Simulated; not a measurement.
# Single-point calculation of WS2

The run: single-point calculation of WS2 (slab, 3 atoms in the cell). Method and program: DFT, PBE, dispersion d3bj, plane waves, PAW, PAW set soft_1, no spin polarisation.

The structure derives from an entry of the Crystallography Open Database.

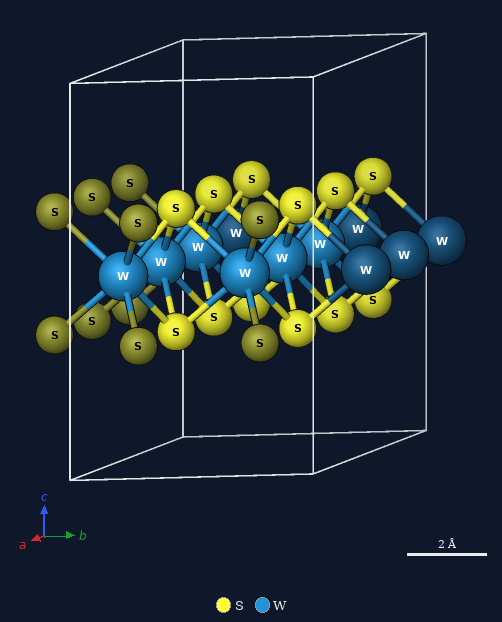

Fig. 1: The structure (ball-and-stick view of the 3 × 2 repeat of the cell, with the vacuum cut short, seen slightly off an axis; neighbours outside the cell are drawn fainter). An atom can appear more than once, as a periodic image. Near neighbours in the periodic cell (some may lie outside the picture): S has 3 W at 2.41 Å; W has 6 S at 2.41 Å.

## Summary

| quantity | value |
| --- | --- |
| outcome | converged |
| electrons treated | 26 |
| free energy | −12193.4561 eV |
| Fermi energy | −0.399 eV |
| gap on the k-point mesh | 1.92 eV |
| largest force (length of the vector) | 0.001 eV/Å |
| hardware | 1 thread of Arm Neoverse N1, 98 GiB of memory available, shared host |
| wall time | 9.2 s |
| peak memory | 0.36 GiB |

## Notes

Settings chosen away from the usual ones: accuracy set to medium; basis.ecutwfc removed. Spin–orbit coupling is left out, which matters for W.

## Input
```yaml
crystal:
  lattice:
    - [3.1595457497, 0.0, 0.0]
    - [-1.5797728749, 2.7362468836, 0.0]
    - [0.0, 0.0, 23.8042575719]
  atoms:
    - { symbol: S, position: [0.3333333333, 0.6666666667, 0.1890418126] }
    - { symbol: W, position: [0.6666666667, 0.3333333333, 0.2552511581] }
    - { symbol: S, position: [0.3333333333, 0.6666666667, 0.3214605103] }
kpoints:
  mp_grid: { grid: [9, 9, 1] }
hamiltonian:
  xc: pbe
  pseudopotentials: { kind: paw, paw: { folder: soft_1 } }
  dispersion: d3bj
scf:
  occupations: { method: gaussian, width: 0.05 }
output:
  forces: true
  eigenvalues: true
efield:
  axis: 3
  dipole_correction: true
  ramp_width: 0.04
accuracy: medium
```

Launched with:
```bash
dft run input.yaml --threads 1 --pin off --max-ram 3072MiB --backend cpu --events-out ev --progress --plain --runs-dir out
```

## The program's output
```
Engine: dft, aarch64-unknown-linux-gnu
Pseudopotentials: kind: paw
Pseudopotential: S, paw, valence charge 6, recommended cutoff 420 eV (normal), [file]
Pseudopotential: W, paw, valence charge 14, recommended cutoff 420 eV (normal), [file]
Functional definition: PBE
  parameter kappa = 0.804
  parameter beta = 0.06672455060314922
  exchange = pbe_x(kappa = kappa, mu = beta*pi^2/3)
  correlation = pbe_c(beta = beta)
Crystal: 3 atoms, lattice volume = 205.795 Å³
Basis set: ecut = 420 eV, 3979 PW (Γ), exchange–correlation on 48×48×320 points (8 copies of the dense FFT grid, shifted against one another)
Bands: 17, of which v1, the nominal top of the filled ones, is band 13 counted from 1 (12 counted from 0)
Symmetry: 6 space group operations
k-points: 12 of 81 (time reversal used)
Non-local potential: S, projectors of the file, l = 0: 2, l = 1: 2, l = 2: 1
Non-local potential: W, projectors of the file, l = 0: 3, l = 1: 2, l = 2: 2, l = 3: 1
PAW form: soft (Blöchl's): semilocal exchange-correlation on the pseudo side does not see the compensation charge
PAW one-centre angular grid: S, 110 points (default); XC on 64 Gauss nodes
PAW one-centre angular grid: W, 590 points (default); XC on 64 Gauss nodes
Initial density: superposition of atomic densities (neutral atoms: chi_scale 0, normalization atom)
Initial wavefunctions: pseudopotential atomic-orbital guess
Functional: x = pbe(κ = 0.804, μ = 0.2195149727645171), c = pbe(β = 0.06672455060314922)
SCF iter   1: F=—  HF=-12193.875696 eV  |F-HF|=—  |Δ(HF+E_count)|=         —  Δρ=2.41e-2  dr2=1.37e0  ethr=3.10e-3  p=0.000 e·Å  D=2.80e-7 V/Å  ΔV_dip=-0.00 eV  dr2_dipole=1.41e-7  V_vac-E_F(+/−)=5.80/5.80 eV  ⟨swp⟩=11.7  Hψ=1695  notcnv=0
efield: sawtooth ramp at fractional position 0.7353 (placed from the atoms, in the widest stretch of the axis that holds none; the zero of the levels goes with the place), width 0.0400; the density the first Hamiltonian is built on has a dipole p = 0.000 e·Å; the dipole correction subtracts the counter field D = 2.80e-7 V/Å, which shifts the + side's vacuum level by -0.00 eV against the − side's; the planar-averaged density in the ramp window peaks in size at 4.3e-7 e/Å³
preconditioner: auto → none  [insulator: Δε(μ)=1.923 eV  Ē_g=9.089 eV  σ=0.050 eV  W_gap=1.00  n_scr=14 (ndim 8)  ℏωp=11.0 eV  f_vac=0.703  D(μ)=0.00/eV (n_scr^D=0)  ε∞_Penn≈2.5]
SCF iter   2: F=—  HF=-12193.501986 eV  |F-HF|=—  |Δ(HF+E_count)|=   3.74e-1  Δρ=1.07e-2  dr2=2.75e-1  ethr=3.10e-3  p=0.000 e·Å  D=2.49e-4 V/Å  ΔV_dip=-0.01 eV  dr2_dipole=4.72e-6  V_vac-E_F(+/−)=5.01/5.02 eV  ⟨swp⟩=3.8  Hψ=620  notcnv=0
SCF iter   3: F=—  HF=-12193.529739 eV  |F-HF|=—  |Δ(HF+E_count)|=   2.78e-2  Δρ=8.94e-3  dr2=4.72e-1  ethr=1.06e-3  p=-0.001 e·Å  D=-9.87e-4 V/Å  ΔV_dip=0.02 eV  dr2_dipole=5.79e-5  V_vac-E_F(+/−)=4.21/4.18 eV  ⟨swp⟩=3.2  Hψ=405  notcnv=0
SCF iter   4: F=—  HF=-12193.459188 eV  |F-HF|=—  |Δ(HF+E_count)|=   7.06e-2  Δρ=3.95e-3  dr2=2.33e-2  ethr=1.06e-3  p=0.001 e·Å  D=9.48e-4 V/Å  ΔV_dip=-0.02 eV  dr2_dipole=5.65e-5  V_vac-E_F(+/−)=4.82/4.84 eV  ⟨swp⟩=3.0  Hψ=419  notcnv=0
SCF iter   5: F=—  HF=-12193.457252 eV  |F-HF|=—  |Δ(HF+E_count)|=   1.94e-3  Δρ=8.39e-4  dr2=1.02e-2  ethr=8.97e-5  p=-0.007 e·Å  D=-5.82e-3 V/Å  ΔV_dip=0.14 eV  dr2_dipole=2.13e-3  V_vac-E_F(+/−)=4.82/4.68 eV  ⟨swp⟩=2.1  Hψ=336  notcnv=0
SCF iter   6: F=—  HF=-12193.456147 eV  |F-HF|=—  |Δ(HF+E_count)|=   1.10e-3  Δρ=4.15e-4  dr2=2.50e-4  ethr=3.94e-5  p=0.000 e·Å  D=4.18e-4 V/Å  ΔV_dip=-0.01 eV  dr2_dipole=5.11e-6  V_vac-E_F(+/−)=4.73/4.74 eV  ⟨swp⟩=2.1  Hψ=247  notcnv=0
SCF iter   7: F=—  HF=-12193.456151 eV  |F-HF|=—  |Δ(HF+E_count)|=   3.87e-6  Δρ=1.49e-4  dr2=1.13e-4  ethr=9.63e-7  p=0.000 e·Å  D=2.37e-4 V/Å  ΔV_dip=-0.01 eV  dr2_dipole=3.70e-6  V_vac-E_F(+/−)=4.71/4.71 eV  ⟨swp⟩=3.1  Hψ=446  notcnv=0
SCF iter   8: F=—  HF=-12193.456136 eV  |F-HF|=—  |Δ(HF+E_count)|=   1.46e-5  Δρ=3.62e-5  dr2=3.42e-6  ethr=4.33e-7  p=-0.000 e·Å  D=-3.61e-6 V/Å  ΔV_dip=0.00 eV  dr2_dipole=8.39e-9  V_vac-E_F(+/−)=4.72/4.72 eV  ⟨swp⟩=2.1  Hψ=269  notcnv=0
SCF iter   9: F=—  HF=-12193.456056 eV  |F-HF|=—  |Δ(HF+E_count)|=   8.03e-5  Δρ=8.06e-6  dr2=2.12e-7  ethr=1.31e-8  p=0.000 e·Å  D=2.67e-5 V/Å  ΔV_dip=-0.00 eV  dr2_dipole=2.55e-8  V_vac-E_F(+/−)=4.72/4.72 eV  ⟨swp⟩=2.8  Hψ=371  notcnv=0
SCF iter  10: F=-12193.456056 eV  HF=-12193.456056 eV  |F-HF|=3.25e-9  |Δ(HF+E_count)|=   3.58e-9  Δρ=1.52e-6  dr2=6.47e-9  ethr=3.85e-10  p=-0.000 e·Å  D=-6.07e-6 V/Å  ΔV_dip=0.00 eV  dr2_dipole=2.06e-10  V_vac-E_F(+/−)=4.73/4.72 eV  ⟨swp⟩=8.4  Hψ=1122  notcnv=0
SCF 1 converged in 10 iterations: F = -12193.456056 eV  dr2 = 6.47e-9
  greatest PAW one-centre occupation: 0.999 electrons in one spin orbital (limit 2), on the W atom at site 1 (counted from 0), in its partial waves of l = 0
```

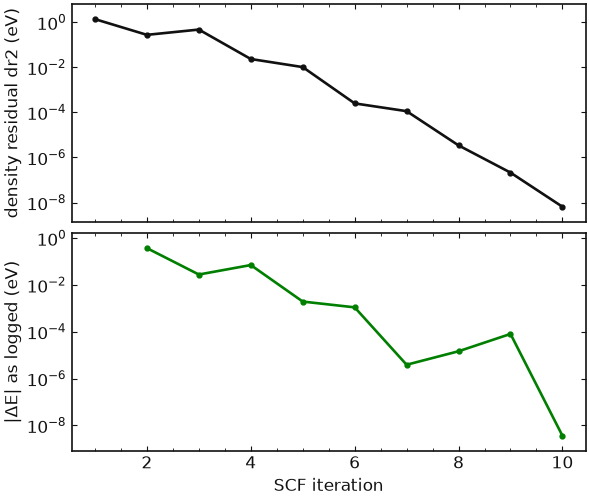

Fig. 2: Convergence of the self-consistent field: density residual dr2 and size of the energy change against the SCF iteration. The residual falls almost steadily, with no more than small rises.

```
SCF converged after 10 iterations
Free energy (F): -12193.456056 eV
Harris-Foulkes:  -12193.456056 eV  (|F-HF|=3.25e-9)
Internal energy: -12193.456056 eV  (E = F + TS)
E sigma→0 (E₀):  -12193.456056 eV
Fermi energy:    -0.399084 eV
Dipole field:    D = 0.000013 V/Å  (p = 0.000015 e·Å, saw-weighted, corrected)
Work function:   Φ+ = 4.7249 eV   Φ− = 4.7252 eV
Levels:          The Fermi level and band energies are counted from a zero that moves with the ramp; work functions are not
--- Per-component energies (eV) ---
  E_band       = -509.613399
  E_kinetic    = 634.172470
  E_local      = -20222.697490  (includes V_loc(G=0)·N_el)
  E_nonlocal   = 43.788967
  E_hartree    = 9806.842693
  E_xc         = -445.882042
  E_vxc        = -397.324102  (∫ρ·V_xc dr)
  E_paw        = -9794.688084  (= ΣΔE_a)
  E_vpaw       = -181.247081  (= ΣTr[D̂ρ^β])
  E_aug_tail   = 0.000155  (compensation charges beyond the density's cutoff)
  E_efield     = 0.000000  (sawtooth field / dipole correction)
  E_vefield    = 0.000000  (∫n·V_field dr)
  E_ewald      = 7785.937509
  E_disp       = -0.930235  (pairwise vdW)
  E_smearing   = -0.000000  (= −TS)
  E_closure    = -0.000000  (closes the sum)
  Σ components = -12193.456056   (vs F -12193.456056, Δ=0.00e0)
--- Forces (eV/Å), atoms counted from 1 ---
  atom   1  S     -0.00000000     0.00000000    -0.00059132
  atom   2  W     -0.00000000    -0.00000000     0.00001885
  atom   3  S      0.00000000     0.00000000     0.00056928
  max |Σ_I F_I| component: 3.18e-6 eV/Å
--- Band table (eV; the first three rows and the last of 12) ---
  k-point 0: bands = ["-75.3128", "-39.5787", "-39.4007", "-39.4007", "-16.1924", "-14.5557", "-7.7824", "-4.1745", "-4.1745", "-3.5537", "-2.9271", "-2.9271", "-1.4915", "1.5804", "1.5804", "1.7121", "1.7121"]
  k-point 1: bands = ["-75.3106", "-39.5709", "-39.4438", "-39.4107", "-15.9854", "-14.4786", "-7.5361", "-4.6878", "-4.1255", "-3.9726", "-3.2389", "-2.7337", "-1.5915", "1.2516", "1.4463", "1.5384", "1.9444"]
  k-point 2: bands = ["-75.3051", "-39.5514", "-39.5512", "-39.4359", "-15.4206", "-14.2694", "-6.9716", "-5.6712", "-5.0292", "-3.8633", "-3.4594", "-2.9510", "-2.0930", "0.8946", "1.2597", "1.6957", "2.6384"]
  k-point 11: bands = ["-75.2918", "-39.6685", "-39.6336", "-39.5034", "-13.6708", "-13.6002", "-7.1841", "-6.7625", "-5.8872", "-5.2558", "-4.6481", "-3.7896", "-1.3591", "0.5610", "1.9348", "2.7139", "4.2821"]
```

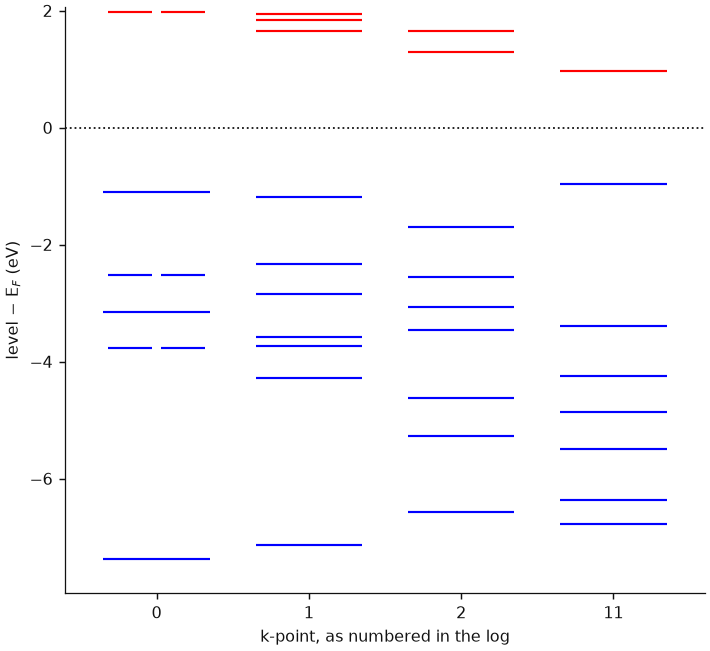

Fig. 3: Kohn–Sham levels near the Fermi level (dotted) at the few k-points that the log prints; levels within 0.02 eV of each other stand side by side. Among these points the highest filled and lowest empty levels are 1.92 eV apart, which is the gap on the mesh.
